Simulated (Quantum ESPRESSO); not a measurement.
**YMg₃: molecular dynamics (part 1 of 3)**

System: YMg₃ (P1, 4 atoms in the cell).
Method: Kohn-Sham DFT of a periodic cell, BLYP with D3, SSSP 1.3 efficiency PBE, no spin polarisation (Quantum ESPRESSO 7.5).

The structure derives from a Materials Project entry.

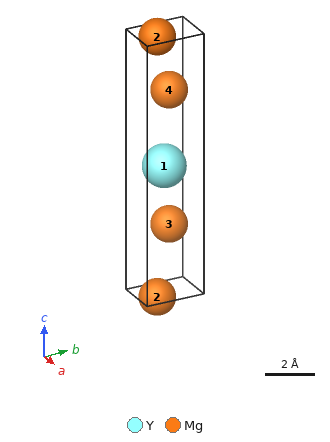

Figure 1. The starting structure (spheres-only view of the cell of the calculation, set on other vectors, seen slightly off an axis; atoms are numbered from 1 in the order of the input). An atom can appear more than once, as a periodic image.

The input:
```
&CONTROL
  calculation = 'md'
  prefix = 'pwscf'
  outdir = './tmp'
  pseudo_dir = './pseudo'
  tprnfor = .true.
  disk_io = 'low'
  nstep = 20
  dt = 40
/
&SYSTEM
  ibrav = 0
  nat = 4
  ntyp = 2
  ecutwfc = 55
  ecutrho = 440
  nbnd = 15
  input_dft = 'blyp'
  occupations = 'smearing'
  smearing = 'fd'
  degauss = 0.00367493
  vdw_corr = 'grimme-d3'
  dftd3_version = 3
  nosym = .true.
/
&ELECTRONS
  conv_thr = 1d-08
  electron_maxstep = 120
  mixing_beta = 0.5
/
&IONS
  ion_temperature = 'initial'
  tempw = 900
  nraise = 5
  pot_extrapolation = 'second_order'
  wfc_extrapolation = 'second_order'
/
ATOMIC_SPECIES
Y     88.9058 Y_pbe_v1.uspp.F.UPF
Mg    24.3050 Mg.pbe-n-kjpaw_psl.0.3.0.UPF
CELL_PARAMETERS angstrom
   3.3079852100    0.0000000000    0.0000000000
  -1.6539926100    2.8647992300    0.0000000000
   0.0000000000    0.0000000000   10.9322850000
ATOMIC_POSITIONS crystal
Y      0.6702594000    0.2683561300    0.5038029400
Mg     0.6654690900    0.3549924000    0.9987323500
Mg     0.3321357500    0.6883257400    0.2408503500
Mg     0.3321357500    0.6883257400    0.7566143500
K_POINTS automatic
6 6 2 0 0 0
```

Machine: 1 thread of AMD EPYC (Zen 5), 16 GiB of memory available, shared host.

Command:
```bash
OMP_NUM_THREADS=1 pw.x -in pw.in > pw.out
```

Output:
```
This program is part of the open-source Quantum ESPRESSO suite
     for quantum simulation of materials; please cite
         "P. Giannozzi et al., J. Phys.:Condens. Matter 21 395502 (2009);
         "P. Giannozzi et al., J. Phys.:Condens. Matter 29 465901 (2017);
         "P. Giannozzi et al., J. Chem. Phys. 152 154105 (2020);
          URL
     in publications or presentations arising from this work. More details at

     file Mg.pbe-n-kjpaw_psl.0.3.0.UPF: wavefunction(s)  3S renormalized

     IMPORTANT: XC functional enforced from input :
     Exchange-correlation= BLYP
                           (   1   3   1   3   0   0   0)
     Any further DFT definition will be discarded
     Please, verify this is what you really want

     G-vector sticks info
     --------------------
     sticks:   dense  smooth     PW     G-vecs:    dense   smooth      PW
     Sum        1177     595    199               108833    38515    7165

     Using Slab Decomposition

     bravais-lattice index     =            0
     lattice parameter (alat)  =       6.2512  a.u.
     unit-cell volume          =     699.1418 (a.u.)^3
     number of atoms/cell      =            4
     number of atomic types    =            2
     number of electrons       =        17.00
     number of Kohn-Sham states=           15
     kinetic-energy cutoff     =      55.0000  Ry
     charge density cutoff     =     440.0000  Ry
     scf convergence threshold =      1.0E-08
     mixing beta               =       0.5000
     number of iterations used =            8  plain     mixing
     energy convergence thresh.=      0.0E+00
     force convergence thresh. =      0.0E+00
     Exchange-correlation= BLYP
                           (   1   3   1   3   0   0   0)
     nstep                     =           20

     celldm(1)=   6.251186  celldm(2)=   0.000000  celldm(3)=   0.000000
     celldm(4)=   0.000000  celldm(5)=   0.000000  celldm(6)=   0.000000

     crystal axes: (cart. coord. in units of alat)
               a(1) = (   1.000000   0.000000   0.000000 )
               a(2) = (  -0.500000   0.866025   0.000000 )
               a(3) = (   0.000000   0.000000   3.304817 )

     reciprocal axes: (cart. coord. in units 2 pi/alat)
               b(1) = (  1.000000  0.577350 -0.000000 )
               b(2) = (  0.000000  1.154701  0.000000 )
               b(3) = (  0.000000 -0.000000  0.302589 )

     PseudoPot. # 1 for Y  read from file:
     Y_pbe_v1.uspp.F.UPF
     Pseudo is Ultrasoft + core correction, Zval = 11.0
     Generated by new atomic code, or converted to UPF format
     Using radial grid of  885 points,  6 beta functions with:
                l(1) =   0
                l(2) =   0
                l(3) =   1
                l(4) =   1
                l(5) =   2
                l(6) =   2
     Q(r) pseudized with  6 coefficients,  rinner =    1.200   1.200   1.200
                                                       1.200   1.200

     PseudoPot. # 2 for Mg read from file:
     Mg.pbe-n-kjpaw_psl.0.3.0.UPF
     Pseudo is Projector augmented-wave + core cor, Zval =  2.0
     Generated using "atomic" code by A. Dal Corso  v.5.0.99 svn rev. 10869
     Shape of augmentation charge: PSQ
     Using radial grid of 1129 points,  4 beta functions with:
                l(1) =   0
                l(2) =   0
                l(3) =   1
                l(4) =   1
     Q(r) pseudized with 0 coefficients

     atomic species   valence    mass     pseudopotential
     Y                11.00    88.90580     Y ( 1.00)
     Mg                2.00    24.30500     Mg( 1.00)

     No symmetry found

   Cartesian axes

     site n.     atom                  positions (alat units)
         1        Y      tau(   1) = (   0.5360813   0.2324032   1.6649764  )
         2        Mg     tau(   2) = (   0.4879729   0.3074324   3.3006274  )
         3        Mg     tau(   3) = (  -0.0120271   0.5961076   0.7959663  )
         4        Mg     tau(   4) = (  -0.0120271   0.5961076   2.5004718  )

     --------------------------------------------
     DFT-D3 Dispersion Correction (3-body terms):
     --------------------------------------------
       Reference C6 values for interpolation:

         atom   Coordination number   C6
         Mg         0.000          1366.75
         Mg         0.963           902.54
         Mg         1.950           351.12
         Y          0.000          4731.78
         Y          1.915          2264.60
         Y          2.890           902.17

       Values used:

         atom   Coordination number  R0_AB[au]  C6      C8
         Y         10.271            3.987    902.17 172010.46
         Mg         6.813            3.292    351.12  31436.69
         Mg         7.114            3.292    351.12  31436.69
         Mg         7.382            3.292    351.12  31436.69

         Molecular C6 ( Ry / a.u.^6 ) =      7418.48

     number of k points=    40  Fermi-Dirac smearing, width (Ry)=  0.0037
                       cart. coord. in units 2pi/alat
        k(    1) = (   0.0000000   0.0000000   0.0000000), wk =   0.0277778
        k(    2) = (   0.0000000   0.0000000  -0.1512943), wk =   0.0277778
        k(    3) = (   0.0000000   0.1924501   0.0000000), wk =   0.0555556
        k(    4) = (   0.0000000   0.1924501  -0.1512943), wk =   0.0555556
        k(    5) = (   0.0000000   0.3849002   0.0000000), wk =   0.0555556
        k(    6) = (   0.0000000   0.3849002  -0.1512943), wk =   0.0555556
        k(    7) = (   0.0000000  -0.5773503   0.0000000), wk =   0.0277778
        k(    8) = (   0.0000000  -0.5773503  -0.1512943), wk =   0.0277778
        k(    9) = (   0.1666667   0.0962250   0.0000000), wk =   0.0555556
        k(   10) = (   0.1666667   0.0962250  -0.1512943), wk =   0.0555556
        k(   11) = (   0.1666667   0.2886751   0.0000000), wk =   0.0555556
        k(   12) = (   0.1666667   0.2886751  -0.1512943), wk =   0.0555556
        k(   13) = (   0.1666667   0.4811252   0.0000000), wk =   0.0555556
        k(   14) = (   0.1666667   0.4811252  -0.1512943), wk =   0.0555556
        k(   15) = (   0.1666667  -0.4811252   0.0000000), wk =   0.0555556
        k(   16) = (   0.1666667  -0.4811252  -0.1512943), wk =   0.0555556
        k(   17) = (   0.1666667  -0.2886751   0.0000000), wk =   0.0555556
        k(   18) = (   0.1666667  -0.2886751  -0.1512943), wk =   0.0555556
        k(   19) = (   0.1666667  -0.0962250   0.0000000), wk =   0.0555556
        k(   20) = (   0.1666667  -0.0962250  -0.1512943), wk =   0.0555556
        k(   21) = (   0.3333333   0.1924501   0.0000000), wk =   0.0555556
        k(   22) = (   0.3333333   0.1924501  -0.1512943), wk =   0.0555556
        k(   23) = (   0.3333333   0.3849002   0.0000000), wk =   0.0555556
        k(   24) = (   0.3333333   0.3849002  -0.1512943), wk =   0.0555556
        k(   25) = (   0.3333333   0.5773503   0.0000000), wk =   0.0555556
        k(   26) = (   0.3333333   0.5773503  -0.1512943), wk =   0.0555556
        k(   27) = (   0.3333333  -0.3849002   0.0000000), wk =   0.0555556
        k(   28) = (   0.3333333  -0.3849002  -0.1512943), wk =   0.0555556
        k(   29) = (   0.3333333  -0.1924501   0.0000000), wk =   0.0555556
        k(   30) = (   0.3333333  -0.1924501  -0.1512943), wk =   0.0555556
        k(   31) = (   0.3333333   0.0000000   0.0000000), wk =   0.0555556
        k(   32) = (   0.3333333   0.0000000  -0.1512943), wk =   0.0555556
        k(   33) = (  -0.5000000  -0.2886751   0.0000000), wk =   0.0277778
        k(   34) = (  -0.5000000  -0.2886751  -0.1512943), wk =   0.0277778
        k(   35) = (  -0.5000000  -0.0962250   0.0000000), wk =   0.0555556
        k(   36) = (  -0.5000000  -0.0962250  -0.1512943), wk =   0.0555556
        k(   37) = (  -0.5000000   0.0962250   0.0000000), wk =   0.0555556
        k(   38) = (  -0.5000000   0.0962250  -0.1512943), wk =   0.0555556
        k(   39) = (  -0.5000000  -0.8660254   0.0000000), wk =   0.0277778
        k(   40) = (  -0.5000000  -0.8660254  -0.1512943), wk =   0.0277778

     Dense  grid:   108833 G-vectors     FFT dimensions: (  45,  45, 144)

     Smooth grid:    38515 G-vectors     FFT dimensions: (  30,  30, 100)

     Initial potential from superposition of free atoms

     starting charge      16.9928, renormalised to      17.0000

     negative rho (up, down):  4.311E-02 0.000E+00
     Starting wfcs are   25 randomized atomic wfcs

     Self-consistent Calculation

     iteration #  1     ecut=    55.00 Ry     beta= 0.50
     Davidson diagonalization with overlap
     ethr =  1.00E-02,  avg # of iterations =  3.0

     negative rho (up, down):  4.143E-02 0.000E+00

     total energy              =    -187.94482008 Ry
     estimated scf accuracy    <       1.53857819 Ry

     iteration #  2     ecut=    55.00 Ry     beta= 0.50
     Davidson diagonalization with overlap
     ethr =  9.05E-03,  avg # of iterations =  5.4

     negative rho (up, down):  4.137E-02 0.000E+00

     total energy              =    -187.89166629 Ry
     estimated scf accuracy    <      22.18174147 Ry

     iteration #  3     ecut=    55.00 Ry     beta= 0.50
     Davidson diagonalization with overlap
     ethr =  9.05E-03,  avg # of iterations =  3.2

     negative rho (up, down):  4.163E-02 0.000E+00

     total energy              =    -188.87446995 Ry
     estimated scf accuracy    <       1.71906022 Ry

     iteration #  4     ecut=    55.00 Ry     beta= 0.50
     Davidson diagonalization with overlap
     ethr =  9.05E-03,  avg # of iterations =  1.6

     negative rho (up, down):  4.170E-02 0.000E+00

     total energy              =    -188.93575966 Ry
     estimated scf accuracy    <       0.20683041 Ry

     iteration #  5     ecut=    55.00 Ry     beta= 0.50
     Davidson diagonalization with overlap
     ethr =  1.22E-03,  avg # of iterations =  4.0

     negative rho (up, down):  4.181E-02 0.000E+00

     total energy              =    -188.94568462 Ry
     estimated scf accuracy    <       0.04832437 Ry

     iteration #  6     ecut=    55.00 Ry     beta= 0.50
     Davidson diagonalization with overlap
     ethr =  2.84E-04,  avg # of iterations =  3.5

     negative rho (up, down):  4.165E-02 0.000E+00

     total energy              =    -188.94939701 Ry
     estimated scf accuracy    <       0.00487375 Ry

     iteration #  7     ecut=    55.00 Ry     beta= 0.50
     Davidson diagonalization with overlap
     ethr =  2.87E-05,  avg # of iterations =  5.1

     negative rho (up, down):  4.171E-02 0.000E+00

     total energy              =    -188.94813850 Ry
     estimated scf accuracy    <       0.01852697 Ry

     iteration #  8     ecut=    55.00 Ry     beta= 0.50
     Davidson diagonalization with overlap
     ethr =  2.87E-05,  avg # of iterations =  2.3

     negative rho (up, down):  4.162E-02 0.000E+00

     total energy              =    -188.94928979 Ry
     estimated scf accuracy    <       0.00757986 Ry

     iteration #  9     ecut=    55.00 Ry     beta= 0.50
     Davidson diagonalization with overlap
     ethr =  2.87E-05,  avg # of iterations =  1.1

     negative rho (up, down):  4.161E-02 0.000E+00

     total energy              =    -188.95005956 Ry
     estimated scf accuracy    <       0.00274573 Ry

     iteration # 10     ecut=    55.00 Ry     beta= 0.50
     Davidson diagonalization with overlap
     ethr =  1.62E-05,  avg # of iterations =  1.2

     negative rho (up, down):  4.160E-02 0.000E+00

     total energy              =    -188.95017983 Ry
     estimated scf accuracy    <       0.00006655 Ry

[... 105 further cycles ...]
     iteration #  2     ecut=    55.00 Ry     beta= 0.50
     Davidson diagonalization with overlap
     ethr =  9.85E-08,  avg # of iterations =  2.4

     negative rho (up, down):  4.159E-02 0.000E+00

     total energy              =    -188.94586298 Ry
     estimated scf accuracy    <       0.00066930 Ry

     iteration #  3     ecut=    55.00 Ry     beta= 0.50
     Davidson diagonalization with overlap
     ethr =  9.85E-08,  avg # of iterations =  2.2

     negative rho (up, down):  4.159E-02 0.000E+00

     total energy              =    -188.94590165 Ry
     estimated scf accuracy    <       0.00004130 Ry

     iteration #  4     ecut=    55.00 Ry     beta= 0.50
     Davidson diagonalization with overlap
     ethr =  9.85E-08,  avg # of iterations =  1.0

     negative rho (up, down):  4.159E-02 0.000E+00

     total energy              =    -188.94590343 Ry
     estimated scf accuracy    <       0.00000005 Ry

     iteration #  5     ecut=    55.00 Ry     beta= 0.50
     Davidson diagonalization with overlap
     ethr =  2.77E-10,  avg # of iterations =  4.0

     negative rho (up, down):  4.159E-02 0.000E+00

     End of self-consistent calculation

          k = 0.0000 0.0000 0.0000 (  4867 PWs)   bands (ev):

   -36.7794 -16.8710 -16.3745 -16.3679  -0.5960   0.7769   1.4249   4.0637
     4.8674   7.5559   7.8775   7.8992  10.2298  10.3131  11.0324

          k = 0.0000 0.0000-0.1513 (  4824 PWs)   bands (ev):

   -36.7794 -16.8710 -16.3745 -16.3679  -0.4914   0.2886   2.6340   2.7313
     5.3427   7.8015   7.8924   7.9638  10.2344  10.3045  10.3762

          k = 0.0000 0.1925 0.0000 (  4831 PWs)   bands (ev):

   -36.7507 -16.8342 -16.6035 -16.4263  -0.0781   1.2469   2.0399   4.7180
     5.0742   7.0983   7.9603   8.5972   8.9872   9.9813  11.6555

          k = 0.0000 0.1925-0.1513 (  4810 PWs)   bands (ev):

   -36.7507 -16.8342 -16.6035 -16.4263   0.0108   0.8376   3.0546   3.3771
     5.8230   7.1328   7.5145   8.6025   9.9762  10.2340  10.6535

          k = 0.0000 0.3849 0.0000 (  4817 PWs)   bands (ev):

   -36.6926 -17.0482 -16.7594 -16.5289   1.4398   2.5983   3.5459   5.3105
     5.3769   6.8519   7.8050   7.9367   8.8441   9.4236   9.7884

          k = 0.0000 0.3849-0.1513 (  4804 PWs)   bands (ev):

   -36.6926 -17.0482 -16.7594 -16.5289   1.4946   2.3635   4.0321   4.6258
     6.1056   6.6076   7.2485   7.8646   9.2371   9.4158  10.3809

          k = 0.0000-0.5774 0.0000 (  4804 PWs)   bands (ev):

   -36.6633 -17.2596 -16.7215 -16.5792   3.7078   3.9396   4.1290   4.5694
     5.0725   6.2378   6.4919   6.6312   9.1624   9.3934  10.0172

          k = 0.0000-0.5774-0.1513 (  4804 PWs)   bands (ev):

   -36.6633 -17.2596 -16.7215 -16.5792   3.6489   4.0197   4.1112   4.8342
     5.1088   5.1890   7.1278   7.6471   8.0728   9.1775   9.3329

          k = 0.1667 0.0962 0.0000 (  4831 PWs)   bands (ev):

   -36.7507 -16.8344 -16.6060 -16.4234  -0.0782   1.2482   2.0358   4.7177
     5.0869   7.1036   7.9365   8.6120   9.0531   9.9425  11.6628

          k = 0.1667 0.0962-0.1513 (  4810 PWs)   bands (ev):

   -36.7507 -16.8344 -16.6060 -16.4234   0.0115   0.8359   3.0583   3.3722
     5.8333   7.1166   7.5658   8.6104   9.9311  10.2250  10.6165

          k = 0.1667 0.2887 0.0000 (  4833 PWs)   bands (ev):

   -36.7073 -16.8966 -16.7784 -16.5502   0.9405   2.1635   3.1351   5.3822
     5.8147   6.2832   8.5005   8.6342   8.8858   9.6731   9.8461

          k = 0.1667 0.2887-0.1513 (  4830 PWs)   bands (ev):
```

Time and hardware: the BLYP+D3 dynamics run behind this (4 atoms in its input) took 5.6 min of wall time on one thread of AMD EPYC 9R45 (Zen 5). The machine was shared with other jobs, which can slow a run.
